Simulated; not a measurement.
# Which axis? Three views of Ca₃GeO

Ca₃GeO in the trigonal space group R3̄c, a = 6.615 Å and c = 16.139 Å. Cell and atoms were relaxed with PBEsol.

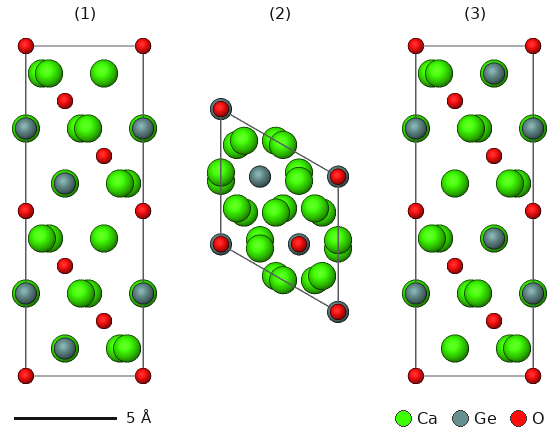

## Questions

1. Which panel looks down c?

## Answers

1. Panel (2). Down c the outline of a hexagonal cell is a rhombus with angles of 60° and 120°, 6.62 Å on a side. The other two show rectangles of 5.73 by 16.14 Å, since a and b make an angle of 120° and so one of them is seen foreshortened.

Atoms that lie behind one another merge in such a view: the 50 balls drawn show at 30 places down a, 30 places down b and 28 places down c.

Run time: 27 s on 4 threads of Intel Xeon Platinum 8488C (Sapphire Rapids), shared host (cell relaxation, PBEsol, Ca3GeO, 10 atoms, k-mesh 9×9×9, cutoff 420 eV).
